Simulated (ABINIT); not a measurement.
# BN: electron bands

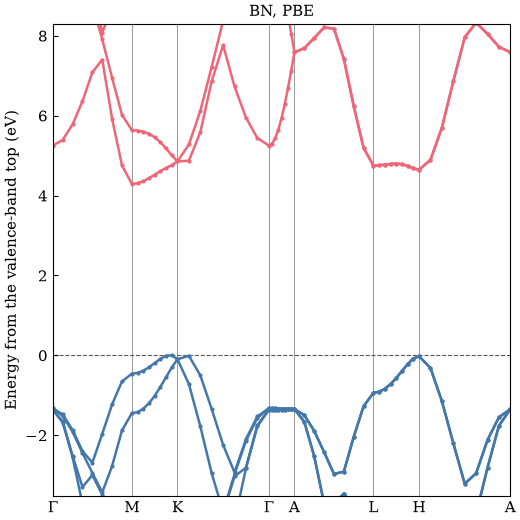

BN in the hexagonal space group P6₃/mmc; a = 2.504 Å and c = 6.661 Å. These bands were calculated in ABINIT with the PBE functional (a plane-wave cutoff of 980 eV). Dots are the computed points. Zero is the top of the valence band.

Along this path the valence-band top lies between K and M (about 12 % of the way from K) and the conduction-band bottom at M. That makes an indirect gap of 4.29 eV. Vertical transitions start at 4.67 eV, at H. Another maximum, between K and Γ (about 13 % of the way from K), lies only 11 meV lower. PBE as a rule gives too small a gap, so the measured one is probably larger.

Wall times in the study that this comes from, which may hold more runs than are used here (ABINIT, PBE, BN, 4 atoms, cutoff 36 Ha), all on 8 MPI ranks of Intel Xeon Platinum 8375C at 2.90GHz (Ice Lake), shared host:

| run | k-mesh | wall time |
| --- | --- | --- |
| SCF | 9×9×4 | 18 s |
| bands | – | 20 s |

Each time is that of one step. Some steps read the files of earlier runs, which need not all be listed here.
